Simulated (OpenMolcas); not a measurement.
## Run report: Pa⁴⁺, multiconfigurational calculation

System: Pa⁴⁺, among 8 point charges of −0.5 e at 3.06 Å, hexagonal bipyramid (D6h), axial distortion 0.87, whose field is part of the energies.
Method: state-averaged CASSCF, active space 1 electron in the shell 5f, basis ANO-RCC-VDZP, DKH2 scalar Hamiltonian, spin-orbit coupling by RASSI with atomic mean-field integrals (OpenMolcas).

### Input file
```
&GATEWAY
Coord
1

Pa 0.0 0.0 0.0
Basis=ANO-RCC-VDZP
Group=XYZ
NoMove
AngMom=0.0 0.0 0.0
AMFI
XField
4 Angstrom 0
3.060000 0.000000 0.000000 -0.500000
1.530000 2.650038 0.000000 -0.500000
1.530000 -2.650038 0.000000 -0.500000
0.000000 0.000000 2.662200 -0.500000
&SEWARD
&RASSCF
FileOrb=start.orb
Symmetry=2
Spin=2
nActEl=1 0 0
Inactive=21 22
Ras2=0 7
CIRoot=7 7 1
SDav=7
CIMx=300
Iter=120 100
PrWF=0.3
OrbListing=Nothing
MaxOrb=0
>>> COPY $Project.JobIph JOB001
&RASSI
NrOfJobIphs=1 7
1 2 3 4 5 6 7
IphNames
JOB001
EJob
SpinOrbit
DIPRint=1.0
SOCoupling=1000.0
Subsets=2
Property=9
'ANGMOM' 1 'ANGMOM' 2 'ANGMOM' 3 'MLTPL  1' 1 'MLTPL  1' 2 'MLTPL  1' 3
'AMFI' 1 'AMFI' 2 'AMFI' 3
SOProperty=3
'ANGMOM' 1 'ANGMOM' 2 'ANGMOM' 3
```

The file start.orb holds starting orbitals from an earlier step. A driver script formed the levels outside the program, from RASSI's spin-orbit matrix and the active-space energies, averaged over the components of each term or state.

Command:
```bash
OMP_NUM_THREADS=1 MOLCAS_MEM=2252 MOLCAS_PROJECT=a pymolcas a.inp > a.log  # once for each step of the input, in one work folder
```

### Log (extracts)
```
--- SEWARD ---
Basis set label: PA.ANO-RCC...8S7P5D3F1G.

      Electronic valence basis set:
      ------------------
      Associated Effective Charge  91.000000 au
      Associated Actual Charge     91.000000 au
      Nuclear Model: Point charge

      Shell  nPrim  nBasis  Cartesian Spherical Contaminant
         s      27       8        X
         p      24       7        X
         d      18       5                 X
         f      14       3                 X
         g       6       1                 X
                  Relativistic Douglas-Kroll-Hess integrals:
                    - DKH order of Hamiltonian: 2
                    - DKH order of Properties : 0
                  Atomic mean-field integrals
--- RASSCF ---
Wave function specifications:
      -----------------------------

      Number of closed shell electrons          86
      Number of electrons in active shells       1
      Max number of holes in RAS1 space          0
      Max nr of electrons in RAS3 space          0
      Number of inactive orbitals               43
      Number of active orbitals                  7
      Number of secondary orbitals              34
      Spin quantum number                      0.5
      State symmetry                             2
Orbital specifications:
      -----------------------

      Symmetry species                           1   2
                                                ag  au
      Frozen orbitals                            0   0
      Inactive orbitals                         21  22
      Active orbitals                            0   7
      RAS1 orbitals                              0   0
      RAS2 orbitals                              0   7
      RAS3 orbitals                              0   0
      Secondary orbitals                        21  13
      Deleted orbitals                           0   0
      Number of basis functions                 42  42
      Number of CSFs                             7
      Number of root(s) required                 7
      Iter CI   SX   CI       RASSCF       Energy    max ROT     max BLB   max BLB  Level Ln srch  Step   QN
          iter iter root      energy       change     param      element    value   shift minimum  type update
 Nr of preliminary CI iterations:   1
      Total energies have been shifted. Add               -27000.00 au
        1   1    6    0  -178.20480764    0.00E+00  -1.65E-01*  20  30 2  2.13E-01*  0.11   0.00    SX    NO
        2   1    6    0  -178.29142568   -8.66E-02*  3.80E-02   17  30 1  6.20E-02*  0.25   0.00    SX    NO
        3   1    5    0  -178.29603264   -4.61E-03*  8.25E-03   22  32 2  1.11E-02*  0.22   0.00    SX    NO
        4   1    5    0  -178.29631952   -2.87E-04*  2.78E-03   19  32 1  3.75E-03*  0.23   0.00    SX    NO
        5   1    4    0  -178.29633923   -1.97E-05*  4.16E-04   18  34 2  7.30E-04*  0.23   0.83    QN   YES
        6   1    4    0  -178.29634064   -1.42E-06*  4.90E-05   22  32 2  1.50E-04*  0.23   1.09    QN   YES
        7   1    3    0  -178.29634067   -3.19E-08*  1.43E-05   22  26 2  3.26E-05   0.23   1.15    QN   YES
        8   1    3    0  -178.29634068   -1.50E-09   6.76E-06   22  26 2  1.20E-05   0.23   1.21    QN   YES
      Convergence after  8 iterations
        9   1    3    0  -178.29634068   -2.40E-10   6.76E-06   22  32 2 -2.69E-06   0.23   1.21    QN   YES
      Natural orbitals and occupation numbers for root  1
      sym 2:  -0.000000   1.000000  -0.000000  -0.000000   0.000000   0.000000   0.000000
      Natural orbitals and occupation numbers for root  2
      sym 2:  -0.000000  -0.000000   0.000000  -0.000000   0.000000   1.000000  -0.000000
      Natural orbitals and occupation numbers for root  3
      sym 2:   0.000000   1.000000  -0.000000  -0.000000   0.000000   0.000000   0.000000
::    RASSCF root number  1 Total energy: -27178.29724519
::    RASSCF root number  2 Total energy: -27178.29724519
::    RASSCF root number  3 Total energy: -27178.29626157
::    RASSCF root number  4 Total energy: -27178.29626157
::    RASSCF root number  5 Total energy: -27178.29612758
::    RASSCF root number  6 Total energy: -27178.29584547
::    RASSCF root number  7 Total energy: -27178.29539816
--- RASSI ---
SPIN-FREE ENERGIES:
  (Shifted by EMIN (a.u.) =     -27178.2972451929)

 SF State       Relative EMIN(au)   Rel lowest level(eV)    D:o, cm**(-1)      L_eff

     1             0.0000000000        0.0000000000              0.0000         3.0
     2             0.0000000000        0.0000000000              0.0000         3.0
     3             0.0009836219        0.0267657144            215.8800         3.0
     4             0.0009836219        0.0267657144            215.8800         3.0
     5             0.0011176110        0.0304117446            245.2873         3.0
     6             0.0013997277        0.0380885301            307.2047         3.0
     7             0.0018470337        0.0502603477            405.3770         3.0
     Dipole printing threshold changed to   1.00000000E+00
Eigenvalues of complex Hamiltonian:
   -----------------------------------
  (Shifted by EMIN (a.u.) =     -27178.2972451929)

 SO State       Relative EMIN(au)   Rel lowest level(eV)    D:o, cm**(-1)     J-value

     1            -0.0163617682        0.0000000000              0.0000         2.1
     2            -0.0163617682        0.0000000000              0.0000         2.1
     3            -0.0156055235        0.0205784668            165.9765         1.2
     4            -0.0156055235        0.0205784668            165.9765         1.2
     5            -0.0153378901        0.0278611429            224.7153         2.5
     6            -0.0153378901        0.0278611429            224.7153         2.5
     7             0.0126583729        0.7896782697           6369.1848         2.6
     8             0.0126583729        0.7896782697           6369.1848         2.6
     9             0.0132007410        0.8044368572           6488.2208         3.2
    10             0.0132007410        0.8044368572           6488.2208         3.2
    11             0.0137767079        0.8201097150           6614.6309         1.4
    12             0.0137767079        0.8201097150           6614.6309         1.4
    13             0.0140009760        0.8262123603           6663.8521         3.5
    14             0.0140009760        0.8262123603           6663.8521         3.5
Weights of the five most important spin-orbit-free states for each spin-orbit state.

 SO State  Total energy (au)           Spin-free states, spin, and weights
 -------------------------------------------------------------------------------------------------------
    1        -0.016362       1 0.5  0.3639    2 0.5  0.3639    3 0.5  0.1361    4 0.5  0.1361    6 0.5  0.0000
    2        -0.016362       1 0.5  0.3639    2 0.5  0.3639    3 0.5  0.1361    4 0.5  0.1361    6 0.5  0.0000
    3        -0.015606       5 0.5  0.4271    6 0.5  0.4191    2 0.5  0.0769    1 0.5  0.0769    4 0.5  0.0000
    4        -0.015606       5 0.5  0.4271    6 0.5  0.4191    2 0.5  0.0769    1 0.5  0.0769    4 0.5  0.0000
    5        -0.015338       7 0.5  0.4143    4 0.5  0.2929    3 0.5  0.2929    6 0.5  0.0000    5 0.5  0.0000
    6        -0.015338       7 0.5  0.4143    4 0.5  0.2929    3 0.5  0.2929    6 0.5  0.0000    5 0.5  0.0000
    7         0.012658       1 0.5  0.4220    2 0.5  0.4220    5 0.5  0.0987    6 0.5  0.0574    4 0.5  0.0000
    8         0.012658       1 0.5  0.4220    2 0.5  0.4220    5 0.5  0.0987    6 0.5  0.0574    4 0.5  0.0000
    9         0.013201       3 0.5  0.3639    4 0.5  0.3639    2 0.5  0.1361    1 0.5  0.1361    6 0.5  0.0000
   10         0.013201       3 0.5  0.3639    4 0.5  0.3639    2 0.5  0.1361    1 0.5  0.1361    6 0.5  0.0000
   11         0.013777       6 0.5  0.5236    5 0.5  0.4742    2 0.5  0.0011    1 0.5  0.0011    4 0.5  0.0000
   12         0.013777       6 0.5  0.5236    5 0.5  0.4742    2 0.5  0.0011    1 0.5  0.0011    4 0.5  0.0000
```

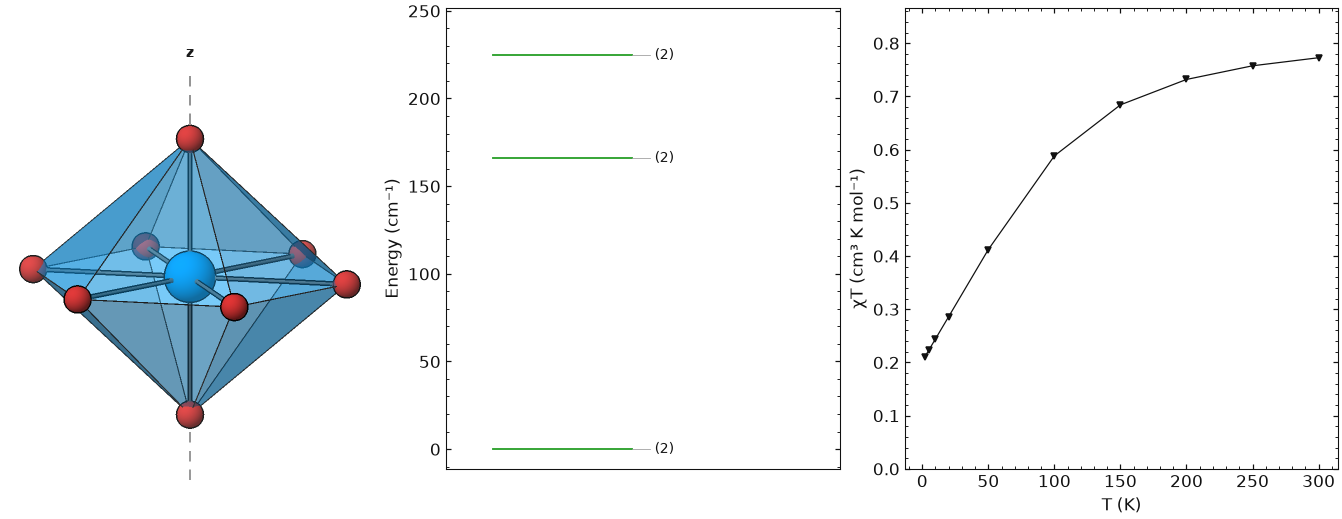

Fig. 1: Pa⁴⁺ (5f) among 8 point charges of −0.5 e at 3.06 Å, arranged as: hexagonal bipyramid (D6h), axial distortion 0.87, with its levels and susceptibility. Labels give the representation in O, Td, D4 or D3 as the site allows (double group for half-integer spin) where it could be assigned and, in brackets, the degeneracy; spin-free states, where drawn, share the zero of the spin-orbit levels. Powder susceptibility by Van Vleck's formula. The ground level is a Kramers doublet, 100 % from states of spin multiplicity 2, effective J = 2.50, with |mJ| = 3/2 the largest share (100 %). Its principal g values are 0.00, 0.00 and 2.54, easy-axis. The next level lies at 166 cm⁻¹. The lowest J multiplet spreads over 225 cm⁻¹. χT is 0.211 cm³ K mol⁻¹ at 2 K and 0.773 at 300 K, an effective moment of 2.49 μB.

### Results in brief

- outcome: converged
- energy of the lowest spin-free term: −27178.29725 hartree
- energy of the lowest spin-orbit level: −27178.31361 hartree
- largest spread among components of a term: 0.0 cm⁻¹
- hardware: 1 thread of Arm Neoverse V2, 24 GiB of memory available, shared host
- wall time: 2 s

### Remarks

To bear in mind: point charges have no covalency.
